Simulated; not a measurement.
## AlHBrClF₂: geometry relaxation

- system: AlHBrClF₂
- method: RKS PBE0-D4/def2-SVP

The input holds or restrains some coordinates. Figures and captions count atoms from 1; the log counts them from 0 in places.

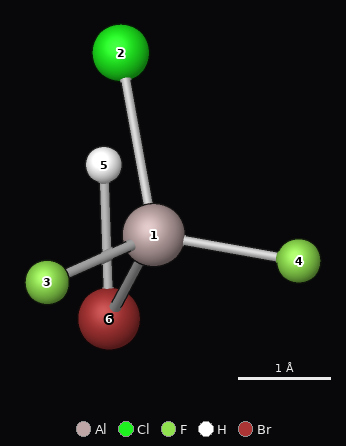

The structure as given in the input (ball-and-stick view, seen at an oblique angle; atoms are numbered from 1 in the order of the input). Sticks mark near contacts.

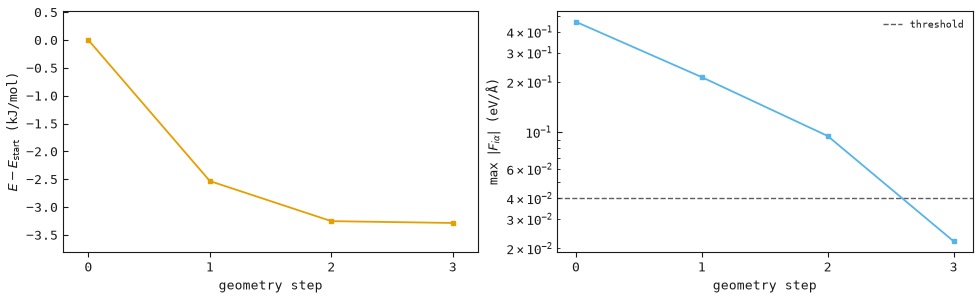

Progress of the restrained relaxation, step by step (the first geometry is step 0 here and step 1 in the log).

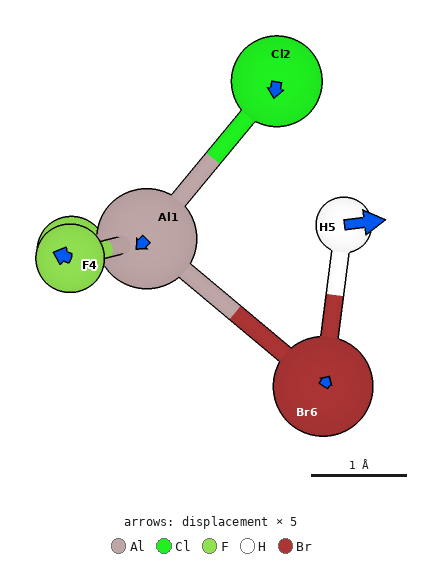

The starting structure with the displacements as blue arrows, magnified 5 times (ball-and-stick view, seen on its broad side). The two geometries are laid on each other by the best rigid fit. The largest move after the best rigid fit is that of H5, 0.091 Å. By element the largest moves are H 0.091 Å, F 0.042 Å, Cl 0.038 Å, Al 0.033 Å, Br 0.027 Å. Among the contacts that change: Al1–F3 1.641 → 1.655 Å. Among the angles that change: Al1–Br6–H5 57.4° → 61.4°, Cl2–Al1–Br6 90.4° → 88.4°. After 3 geometry steps the energy has fallen by 3.28 kJ/mol. The largest force component goes from 0.46 to 0.022 eV/Å. (Atoms are counted from 1 in the order of the input.)

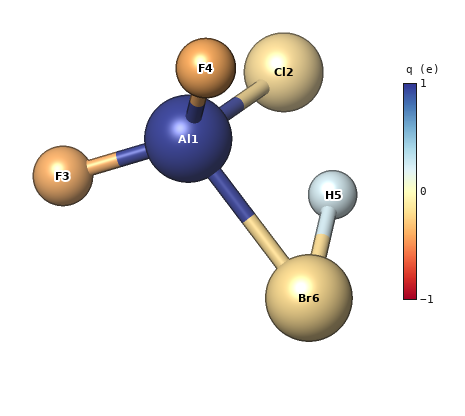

Mulliken charges, as the colour of each atom (ball-and-stick view, seen at a tilt; atoms are numbered from 1 in the order of the input). By element: Al +0.97, Cl −0.21, F −0.40, H +0.24 and Br −0.22 e.

The input and output of the run follow.

### Input file
```yaml
crystal:
  periodic: [false, false, false]
  atoms:
    - {symbol: Al, position_ang: [-0.424400, -0.387300, 0.224800]}
    - {symbol: Cl, position_ang: [-0.710700, 1.598100, -0.549000]}
    - {symbol: F, position_ang: [-1.041400, -1.548400, -0.756400]}
    - {symbol: F, position_ang: [-0.640900, -0.475400, 1.848500]}
    - {symbol: H, position_ang: [0.863900, 1.043300, -0.562500]}
    - {symbol: Br, position_ang: [1.953500, -0.230300, -0.205500]}
basis:
  gaussian: {orbitals: def2-SVP}
hamiltonian: {xc: pbe0, dispersion: d4}
relax: {f_tol: 0.04, max_steps: 150, escape_saddle: false, constraints: [{distance: [0, 5]}, {distance: [1, 4]}, {distance: [0, 1]}, {distance: [4, 5]}]}
```

Command:
```bash
dft run in.yaml --threads 4 --pin off --events-out ev --progress --plain --max-ram 9574MiB
```

### What the program printed
```
Functional definition: PBE0
  name "PBE0"
  cite "Adamo & Barone, J. Chem. Phys. 110, 6158 (1999) doi:10.1063/1.478522"
  cite "Perdew, Burke & Ernzerhof, Phys. Rev. Lett. 77, 3865 (1996) doi:10.1103/PhysRevLett.77.3865"
  parent pbe
  parameter a = 0.25
  parameter kappa = 0.804
  parameter beta = 0.06672455060314922
  exchange = (1 - a)*pbe_x(kappa = kappa, mu = beta*pi^2/3) + a*exact_x
  correlation = pbe_c(beta = beta)
995 factors; integrals over basis functions are off by at most 3.7e-4 eV
mean field evaluation 1: about -94579.0105 eV, gradient 4.7e1 eV
mean field evaluation 2: about -94573.5653 eV, gradient 7.7e1 eV
mean field evaluation 4: about -94582.6117 eV, gradient 8.8e-1 eV
mean field evaluation 8: about -94582.6326 eV, gradient 1.7e-2 eV
mean field -94582.63265032 eV, -3475.8476394882 hartree, gradient 2.1e-5 eV, S^2 0.000000; 0 other end points of the search recorded, 0 dependent functions left out
the calculation of the forces begins
reference -94582.63267864 eV, -3475.8476405289 hartree; 42, 42 occupied and 59, 59 virtual orbitals, 995 factors
relax step   1: F+E_penalty+E_count = -94582.77964299 eV  Δ(F+E_penalty+E_count) = +0.000e0 eV  max|allowed force component| = 4.606e-1 eV/Å  Δτ_max = 0.0000 Å  (26 SCF iters, accepted)
  distance Al 0 - Br 5 held at 2.421614 Å   reaction = -5.3633e-2 eV/Å
  distance Cl 1 - H 4 held at 1.669536 Å   reaction = +2.1104e-1 eV/Å
  distance Al 0 - Cl 1 held at 2.150011 Å   reaction = -8.7638e-1 eV/Å
  distance H 4 - Br 5 held at 1.713690 Å   reaction = +6.3283e-1 eV/Å
these checks for a lower state are left out or cut short: starts, cluster_reference, orbital_swaps, neighbouring_geometries, increment
995 factors; integrals over basis functions are off by at most 4.0e-4 eV
mean field evaluation 16: about -94582.5724 eV, gradient 5.6e0 eV
mean field -94582.65918669 eV, -3475.8486146817 hartree, gradient 1.3e-5 eV, S^2 0.000000; 0 other end points of the search recorded, 0 dependent functions left out
the calculation of the forces begins
reference -94582.65921494 eV, -3475.8486157202 hartree; 42, 42 occupied and 59, 59 virtual orbitals, 995 factors
relax step   2: F+E_penalty+E_count = -94582.80588051 eV  Δ(F+E_penalty+E_count) = -2.624e-2 eV  max|allowed force component| = 2.142e-1 eV/Å  Δτ_max = 0.1145 Å  (27 SCF iters, accepted)
  distance Al 0 - Br 5 held at 2.421614 Å   reaction = -1.7187e-1 eV/Å
  distance Cl 1 - H 4 held at 1.669536 Å   reaction = +2.7284e-1 eV/Å
  distance Al 0 - Cl 1 held at 2.150011 Å   reaction = -9.7410e-1 eV/Å
  distance H 4 - Br 5 held at 1.713690 Å   reaction = +5.5402e-1 eV/Å
these checks for a lower state are left out or cut short: starts, cluster_reference, orbital_swaps, neighbouring_geometries, increment
995 factors; integrals over basis functions are off by at most 4.0e-4 eV
mean field -94582.66660730 eV, -3475.8488873843 hartree, gradient 9.1e-6 eV, S^2 0.000000; 0 other end points of the search recorded, 0 dependent functions left out
the calculation of the forces begins
reference -94582.66663554 eV, -3475.8488884222 hartree; 42, 42 occupied and 59, 59 virtual orbitals, 995 factors
relax step   3: F+E_penalty+E_count = -94582.81334336 eV  Δ(F+E_penalty+E_count) = -7.463e-3 eV  max|allowed force component| = 9.487e-2 eV/Å  Δτ_max = 0.0288 Å  (28 SCF iters, accepted)
  distance Al 0 - Br 5 held at 2.421614 Å   reaction = -1.6864e-1 eV/Å
  distance Cl 1 - H 4 held at 1.669536 Å   reaction = +2.3342e-1 eV/Å
  distance Al 0 - Cl 1 held at 2.150011 Å   reaction = -1.0233e0 eV/Å
  distance H 4 - Br 5 held at 1.713690 Å   reaction = +6.1964e-1 eV/Å
these checks for a lower state are left out or cut short: starts, cluster_reference, orbital_swaps, neighbouring_geometries, increment
995 factors; integrals over basis functions are off by at most 4.0e-4 eV
mean field evaluation 32: about -94582.6670 eV, gradient 3.4e-4 eV
mean field -94582.66703722 eV, -3475.8489031836 hartree, gradient 8.5e-6 eV, S^2 0.000000; 0 other end points of the search recorded, 0 dependent functions left out
the calculation of the forces begins
reference -94582.66706545 eV, -3475.8489042210 hartree; 42, 42 occupied and 59, 59 virtual orbitals, 995 factors
relax step   4: F+E_penalty+E_count = -94582.81368230 eV  Δ(F+E_penalty+E_count) = -3.389e-4 eV  max|allowed force component| = 2.210e-2 eV/Å  Δτ_max = 0.0045 Å  (24 SCF iters, accepted)
  distance Al 0 - Br 5 held at 2.421614 Å   reaction = -2.1012e-1 eV/Å
  distance Cl 1 - H 4 held at 1.669536 Å   reaction = +2.5598e-1 eV/Å
  distance Al 0 - Cl 1 held at 2.150011 Å   reaction = -1.0611e0 eV/Å
  distance H 4 - Br 5 held at 1.713690 Å   reaction = +6.2981e-1 eV/Å
995 factors; integrals over basis functions are off by at most 4.0e-4 eV
mean field -94582.66703722 eV, -3475.8489031836 hartree, gradient 8.5e-6 eV, S^2 0.000000; 1 other end points of the search recorded, 0 dependent functions left out
the calculation of the forces begins
reference -94582.66706545 eV, -3475.8489042210 hartree; 42, 42 occupied and 59, 59 virtual orbitals, 995 factors
Total energy: -94582.81371053 eV, -3475.8542933283 hartree
Atom 0 at    -0.423166    -0.418074     0.237232 Å, force    -0.086188    -1.009997     0.429648 eV/Å
Atom 1 at    -0.687313     1.568842    -0.540546 Å, force     0.114369     0.899627    -0.388115 eV/Å
Atom 2 at    -1.078358    -1.568119    -0.756596 Å, force     0.012953     0.017401     0.009380 eV/Å
Atom 3 at    -0.674265    -0.485499     1.871864 Å, force     0.008228     0.004626    -0.022103 eV/Å
Atom 4 at     0.916603     1.108909    -0.597669 Å, force     0.135489    -0.408141     0.147268 eV/Å
Atom 5 at     1.946499    -0.206060    -0.214385 Å, force    -0.184851     0.496484    -0.176078 eV/Å
Dipole moment:     0.380282     0.394714    -0.221049 e Å
```

### Trajectory as extended XYZ (Å, eV, eV/Å), 4 frames, from step=1 to step=4
```
6
Properties=species:S:1:pos:R:3:forces:R:3 step=1 energy=-94582.77964
Al   -0.4244   -0.3873    0.2248    0.0906  -0.8754   0.3411
Cl   -0.7107    1.5981   -0.5490    0.1794   0.6835  -0.3090
F    -1.0414   -1.5484   -0.7564   -0.2241  -0.2762  -0.3054
F    -0.6409   -0.4754    1.8485   -0.1080   0.0367   0.4606
H     0.8639    1.0433   -0.5625    0.4074  -0.1487  -0.0015
Br    1.9535   -0.2303   -0.2055   -0.3452   0.5800  -0.1857
6
Properties=species:S:1:pos:R:3:forces:R:3 step=2 energy=-94582.80588
Al   -0.4089   -0.4387    0.2436   -0.0543  -0.7459   0.3125
Cl   -0.6831    1.5476   -0.5324    0.1442   1.0045  -0.4359
F    -1.0978   -1.5594   -0.7498   -0.0065  -0.1884  -0.1172
F    -0.6956   -0.4819    1.8662    0.0434  -0.0533   0.2142
H     0.9305    1.1254   -0.6066    0.0116  -0.4354   0.1775
Br    1.9550   -0.1930   -0.2210   -0.1384   0.4185  -0.1511
6
Properties=species:S:1:pos:R:3:forces:R:3 step=3 energy=-94582.81334
Al   -0.4263   -0.4167    0.2372   -0.0104  -0.9405   0.3873
Cl   -0.6867    1.5704   -0.5413    0.1029   0.9000  -0.3865
F    -1.0754   -1.5680   -0.7533   -0.0422  -0.0554  -0.0652
F    -0.6723   -0.4880    1.8687   -0.0181   0.0098   0.0949
H     0.9169    1.1096   -0.5980    0.1423  -0.4202   0.1512
Br    1.9438   -0.2074   -0.2134   -0.1745   0.5063  -0.1817
6
Properties=species:S:1:pos:R:3:forces:R:3 step=4 energy=-94582.81368
Al   -0.4232   -0.4181    0.2372   -0.0862  -1.0100   0.4296
Cl   -0.6873    1.5688   -0.5405    0.1144   0.8996  -0.3881
F    -1.0784   -1.5681   -0.7566    0.0130   0.0174   0.0094
F    -0.6743   -0.4855    1.8719    0.0082   0.0046  -0.0221
H     0.9166    1.1089   -0.5977    0.1355  -0.4081   0.1473
Br    1.9465   -0.2061   -0.2144   -0.1849   0.4965  -0.1761
```

### Summary

| quantity | value |
| --- | --- |
| outcome | converged under the restraints of the input |
| total energy | −94582.8137 eV |
| mean-field energy | −94582.6671 eV |
| dispersion energy | −0.1466 eV |
| SCF solution under orbital rotations | stable |
| largest force (length of the vector) at the end, held atoms and coordinates included | 1.101 eV/Å |
| dipole moment | 2.84 D |
| hardware | 4 threads of Intel Xeon @ 2.50GHz, 180 GiB of memory available, shared host |
| wall time | 24 s (CPU time 60 s) |
| peak memory | 0.25 GiB |
